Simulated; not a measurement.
# SnHBrF: molecular dynamics (part 1 of 2)

System: SnHBrF, multiplicity 2, SMILES [F][SnH][Br].
Method: UKS revPBE/def2-SVP.

The geometry comes from this level: PBE0-D4/def2-TZVP. Figures and captions count atoms from 1; the log counts them from 0 in places.

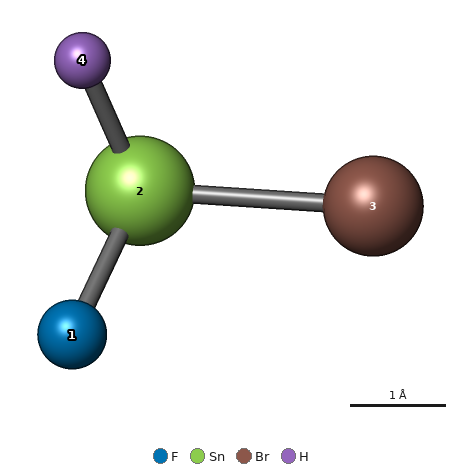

*The input geometry (ball-and-stick view, seen at a tilt; atoms are numbered from 1 in the order of the input). Sticks mark near contacts.*

### Input file
```yaml
crystal:
  periodic: [false, false, false]
  atoms:
    - {symbol: F, position_ang: [-1.609621, 0.153788, 0.745028]}
    - {symbol: Sn, position_ang: [-0.226260, -0.157865, -0.555989]}
    - {symbol: Br, position_ang: [1.479580, -1.486644, 0.664776]}
    - {symbol: H, position_ang: [0.411799, 1.430421, -0.874114]}
basis:
  gaussian: {orbitals: def2-SVP}
magnetization: {spin_polarized: true, initial_magnetization: 1}
hamiltonian: {xc: {name: revPBE}}
md: {timestep: 0.5 fs, n_steps: 30, ensemble: nvt_nose_hoover, temperature: 500, initial_velocities: maxwell_boltzmann, seed: 67}
```

Machine: 4 threads of Intel Xeon @ 2.50GHz, 15 GiB of memory available, shared host.

Run as:
```bash
dft run in.yaml --threads 4 --pin off --events-out ev --progress --plain --max-ram 10444MiB
```

### The program's output
```
Functional definition: revPBE
  name "revPBE"
  cite "Zhang & Yang, Phys. Rev. Lett. 80, 890 (1998) doi:10.1103/PhysRevLett.80.890"
  cite "Perdew, Burke & Ernzerhof, Phys. Rev. Lett. 77, 3865 (1996) doi:10.1103/PhysRevLett.77.3865"
  parameter kappa = 1.245
  parameter beta = 0.06672455060314922
  exchange = pbe_x(kappa = kappa, mu = beta*pi^2/3)
  correlation = pbe_c(beta = beta)
842 factors; their error is unknown
mean field evaluation 1: about -78592.8098 eV, gradient 2.8e1 eV
mean field evaluation 2: about -78529.4781 eV, gradient 1.3e2 eV
mean field evaluation 4: about -78595.1316 eV, gradient 9.2e0 eV
mean field evaluation 8: about -78595.6142 eV, gradient 1.7e-1 eV
mean field evaluation 16: about -78595.5506 eV, gradient 1.6e-4 eV
mean field -78595.55055905 eV, -2888.3332090673 hartree, gradient 3.9e-5 eV, S^2 0.752474; 0 other end points of the search recorded, 0 dependent functions left out
the calculation of the forces begins
reference -78595.55060164 eV, -2888.3332106325 hartree; 34, 33 occupied and 43, 44 virtual orbitals, 842 factors
md step     0: t =     0.00 fs  T =   500.0 K  F+E_penalty+E_count = -78595.55055905 eV  E_kin = 0.129260 eV  conserved = -78595.42129905 eV  (28 SCF iters)
these checks for a lower state are left out or cut short: starts, cluster_reference, orbital_swaps, neighbouring_geometries, increment
842 factors; their error is unknown
mean field -78595.55855992 eV, -2888.3335030941 hartree, gradient 6.7e-5 eV, S^2 0.752630; 0 other end points of the search recorded, 0 dependent functions left out
the calculation of the forces begins
reference -78595.55860252 eV, -2888.3335046596 hartree; 34, 33 occupied and 43, 44 virtual orbitals, 842 factors
md step     1: t =     0.50 fs  T =   530.9 K  F+E_penalty+E_count = -78595.55855992 eV  E_kin = 0.137256 eV  conserved = -78595.42130402 eV  (28 SCF iters)
[... from here on the SCF iterations and repeated set-up lines of each step are left out, up to the last step ...]
md step     2: t =     1.00 fs  T =   543.6 K  F+E_penalty+E_count = -78595.56180368 eV  E_kin = 0.140527 eV  conserved = -78595.42127605 eV  (29 SCF iters)
md step     3: t =     1.50 fs  T =   539.0 K  F+E_penalty+E_count = -78595.56056507 eV  E_kin = 0.139338 eV  conserved = -78595.42122537 eV  (28 SCF iters)
md step     4: t =     2.00 fs  T =   519.6 K  F+E_penalty+E_count = -78595.55549522 eV  E_kin = 0.134330 eV  conserved = -78595.42116218 eV  (29 SCF iters)
md step     5: t =     2.50 fs  T =   488.8 K  F+E_penalty+E_count = -78595.54746720 eV  E_kin = 0.126368 eV  conserved = -78595.42109476 eV  (29 SCF iters)
md step     6: t =     3.00 fs  T =   450.3 K  F+E_penalty+E_count = -78595.53744470 eV  E_kin = 0.116409 eV  conserved = -78595.42102962 eV  (29 SCF iters)
md step     7: t =     3.50 fs  T =   407.7 K  F+E_penalty+E_count = -78595.52638147 eV  E_kin = 0.105404 eV  conserved = -78595.42097062 eV  (29 SCF iters)
md step     8: t =     4.00 fs  T =   364.5 K  F+E_penalty+E_count = -78595.51515570 eV  E_kin = 0.094229 eV  conserved = -78595.42092017 eV  (30 SCF iters)
md step     9: t =     4.50 fs  T =   323.6 K  F+E_penalty+E_count = -78595.50453124 eV  E_kin = 0.083647 eV  conserved = -78595.42087877 eV  (30 SCF iters)
md step    10: t =     5.00 fs  T =   287.4 K  F+E_penalty+E_count = -78595.49514219 eV  E_kin = 0.074293 eV  conserved = -78595.42084653 eV  (30 SCF iters)
md step    11: t =     5.50 fs  T =   257.9 K  F+E_penalty+E_count = -78595.48748979 eV  E_kin = 0.066668 eV  conserved = -78595.42082257 eV  (30 SCF iters)
md step    12: t =     6.00 fs  T =   236.5 K  F+E_penalty+E_count = -78595.48194922 eV  E_kin = 0.061149 eV  conserved = -78595.42080626 eV  (30 SCF iters)
md step    13: t =     6.50 fs  T =   224.3 K  F+E_penalty+E_count = -78595.47877821 eV  E_kin = 0.057994 eV  conserved = -78595.42079655 eV  (30 SCF iters)
md step    14: t =     7.00 fs  T =   221.9 K  F+E_penalty+E_count = -78595.47812779 eV  E_kin = 0.057355 eV  conserved = -78595.42079337 eV  (27 SCF iters)
md step    15: t =     7.50 fs  T =   229.3 K  F+E_penalty+E_count = -78595.48004807 eV  E_kin = 0.059281 eV  conserved = -78595.42079623 eV  (23 SCF iters)
md step    16: t =     8.00 fs  T =   246.5 K  F+E_penalty+E_count = -78595.48449309 eV  E_kin = 0.063729 eV  conserved = -78595.42080511 eV  (26 SCF iters)
md step    17: t =     8.50 fs  T =   272.9 K  F+E_penalty+E_count = -78595.49132023 eV  E_kin = 0.070555 eV  conserved = -78595.42082031 eV  (30 SCF iters)
md step    18: t =     9.00 fs  T =   307.6 K  F+E_penalty+E_count = -78595.50028611 eV  E_kin = 0.079517 eV  conserved = -78595.42084249 eV  (30 SCF iters)
md step    19: t =     9.50 fs  T =   349.1 K  F+E_penalty+E_count = -78595.51103917 eV  E_kin = 0.090262 eV  conserved = -78595.42087226 eV  (31 SCF iters)
md step    20: t =    10.00 fs  T =   395.8 K  F+E_penalty+E_count = -78595.52311120 eV  E_kin = 0.102322 eV  conserved = -78595.42091029 eV  (30 SCF iters)
md step    21: t =    10.50 fs  T =   445.2 K  F+E_penalty+E_count = -78595.53591026 eV  E_kin = 0.115104 eV  conserved = -78595.42095710 eV  (29 SCF iters)
md step    22: t =    11.00 fs  T =   494.7 K  F+E_penalty+E_count = -78595.54871830 eV  E_kin = 0.127892 eV  conserved = -78595.42101250 eV  (30 SCF iters)
md step    23: t =    11.50 fs  T =   541.0 K  F+E_penalty+E_count = -78595.56069944 eV  E_kin = 0.139849 eV  conserved = -78595.42107492 eV  (30 SCF iters)
md step    24: t =    12.00 fs  T =   580.4 K  F+E_penalty+E_count = -78595.57092601 eV  E_kin = 0.150050 eV  conserved = -78595.42114156 eV  (30 SCF iters)
md step    25: t =    12.50 fs  T =   609.3 K  F+E_penalty+E_count = -78595.57842786 eV  E_kin = 0.157528 eV  conserved = -78595.42120753 eV  (30 SCF iters)
md step    26: t =    13.00 fs  T =   624.2 K  F+E_penalty+E_count = -78595.58227196 eV  E_kin = 0.161356 eV  conserved = -78595.42126537 eV  (29 SCF iters)
md step    27: t =    13.50 fs  T =   621.8 K  F+E_penalty+E_count = -78595.58167603 eV  E_kin = 0.160760 eV  conserved = -78595.42130614 eV  (30 SCF iters)
md step    28: t =    14.00 fs  T =   600.6 K  F+E_penalty+E_count = -78595.57614872 eV  E_kin = 0.155258 eV  conserved = -78595.42131966 eV  (30 SCF iters)
md step    29: t =    14.50 fs  T =   560.1 K  F+E_penalty+E_count = -78595.56564320 eV  E_kin = 0.144810 eV  conserved = -78595.42129652 eV  (29 SCF iters)
these checks for a lower state are left out or cut short: starts, cluster_reference, orbital_swaps, neighbouring_geometries, increment
842 factors; their error is unknown
mean field -78595.55069321 eV, -2888.3332139976 hartree, gradient 5.5e-5 eV, S^2 0.752415; 0 other end points of the search recorded, 0 dependent functions left out
the calculation of the forces begins
reference -78595.55073536 eV, -2888.3332155467 hartree; 34, 33 occupied and 43, 44 virtual orbitals, 842 factors
842 factors; their error is unknown
mean field evaluation 192: about -78488.9317 eV, gradient 1.6e2 eV
mean field -78595.55069321 eV, -2888.3332139976 hartree, gradient 5.5e-5 eV, S^2 0.752415; 1 other end points of the search recorded, 0 dependent functions left out
the calculation of the forces begins
reference -78595.55073536 eV, -2888.3332155467 hartree; 34, 33 occupied and 43, 44 virtual orbitals, 842 factors
md step    30: t =    15.00 fs  T =   502.7 K  F+E_penalty+E_count = -78595.55069321 eV  E_kin = 0.129957 eV  conserved = -78595.42123076 eV  (30 SCF iters)
```

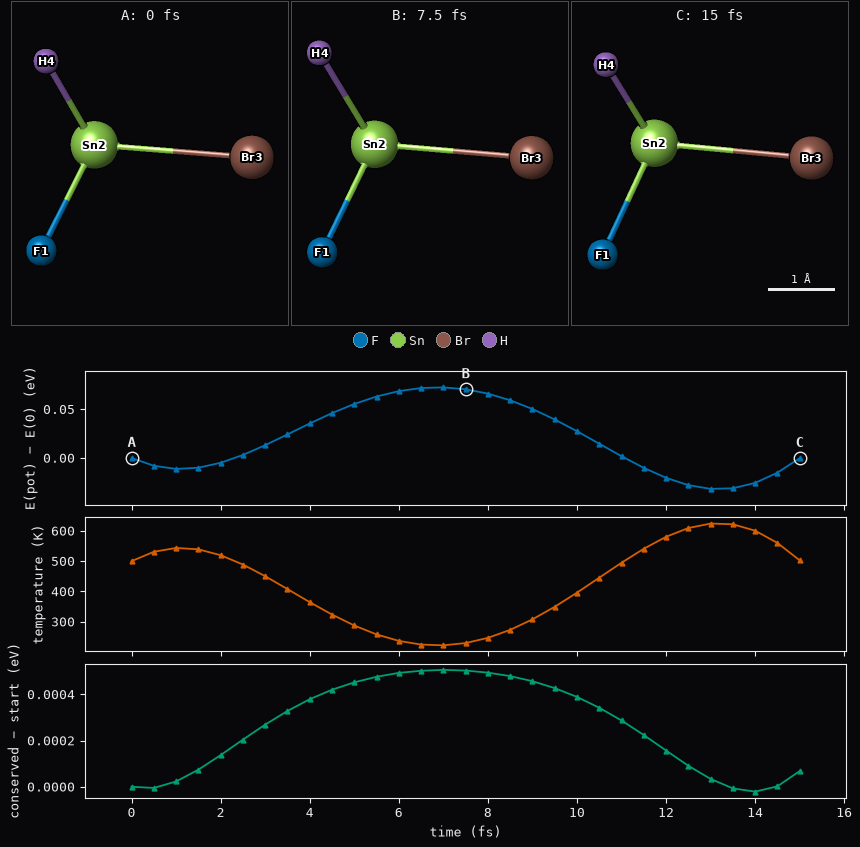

*Frames of the molecular dynamics (ball-and-stick, seen on its broad side) above the curves, on which the letters mark them.*

The trajectory kept here has 31 frames over 15 fs. The temperature starts at 500 K, ranges from 222 to 624 K and averages 461 K over the second half. The potential energy ends 0.000 eV below its first value. The conserved quantity stays within 0.00053 eV. After an unweighted best fit of the last frame on the first, the root-mean-square displacement is 0.04 Å, and Sn2 has moved furthest (0.06 Å).

```
Total energy: -78595.55073536 eV, -2888.3332155467 hartree
Atom 0 at    -1.623723     0.137209     0.831107 Å, force     0.294116    -0.068579    -0.461451 eV/Å
Atom 1 at    -0.217999    -0.156827    -0.575444 Å, force    -1.168568    -0.247096     0.334630 eV/Å
Atom 2 at     1.471044    -1.484234     0.672406 Å, force     0.557020    -0.399141     0.284099 eV/Å
Atom 3 at     0.381359     1.429590    -0.810157 Å, force     0.317432     0.714815    -0.157277 eV/Å
Dipole moment:     0.126587     0.100881    -0.572746 e Å
```

### Trajectory as extended XYZ (Å, eV, eV/Å), 31 frames, from step=0 to step=30
```
4
Properties=species:S:1:pos:R:3:forces:R:3 step=0 time_fs=0.0 energy=-78595.55056 temperature=500.0
F    -1.6096    0.1538    0.7450   -0.9538   0.2278   0.8523
Sn   -0.2263   -0.1579   -0.5560    0.2111  -0.2120  -1.1409
Br    1.4796   -1.4866    0.6648    0.5638  -0.4095   0.3609
H     0.4118    1.4304   -0.8741    0.1789   0.3937  -0.0723
4
Properties=species:S:1:pos:R:3:forces:R:3 step=1 time_fs=0.5 energy=-78595.55856 temperature=530.9
F    -1.6091    0.1530    0.7470   -0.9306   0.2193   0.8298
Sn   -0.2260   -0.1581   -0.5564    0.2658   0.0209  -1.1642
Br    1.4790   -1.4864    0.6649    0.5722  -0.4172   0.3664
H     0.4181    1.4516   -0.8750    0.0925   0.1770  -0.0320
4
Properties=species:S:1:pos:R:3:forces:R:3 step=2 time_fs=1.0 energy=-78595.56180 temperature=543.6
F    -1.6086    0.1523    0.7492   -0.9041   0.2102   0.8044
Sn   -0.2258   -0.1584   -0.5568    0.3108   0.2384  -1.1806
Br    1.4785   -1.4861    0.6650    0.5803  -0.4248   0.3718
H     0.4245    1.4733   -0.8760    0.0130  -0.0239   0.0043
4
Properties=species:S:1:pos:R:3:forces:R:3 step=3 time_fs=1.5 energy=-78595.56057 temperature=539.0
F    -1.6083    0.1516    0.7514   -0.8746   0.2005   0.7762
Sn   -0.2256   -0.1586   -0.5572    0.3448   0.4366  -1.1894
Br    1.4780   -1.4858    0.6651    0.5880  -0.4322   0.3772
H     0.4310    1.4948   -0.8770   -0.0582  -0.2049   0.0360
4
Properties=species:S:1:pos:R:3:forces:R:3 step=4 time_fs=2.0 energy=-78595.55549 temperature=519.6
F    -1.6080    0.1509    0.7537   -0.8423   0.1903   0.7453
Sn   -0.2253   -0.1588   -0.5576    0.3675   0.6132  -1.1906
Br    1.4775   -1.4856    0.6652    0.5953  -0.4392   0.3823
H     0.4374    1.5159   -0.8779   -0.1205  -0.3643   0.0630
4
Properties=species:S:1:pos:R:3:forces:R:3 step=5 time_fs=2.5 energy=-78595.54747 temperature=488.8
F    -1.6079    0.1502    0.7561   -0.8073   0.1797   0.7119
Sn   -0.2251   -0.1590   -0.5581    0.3790   0.7679  -1.1842
Br    1.4770   -1.4854    0.6653    0.6020  -0.4459   0.3870
H     0.4435    1.5361   -0.8786   -0.1738  -0.5017   0.0853
```

Run time: the run behind this (4 atoms in its input) took 25 s of wall time on 4 threads of Intel Xeon Platinum 8259CL. The machine was shared with other jobs. The program was a development build.
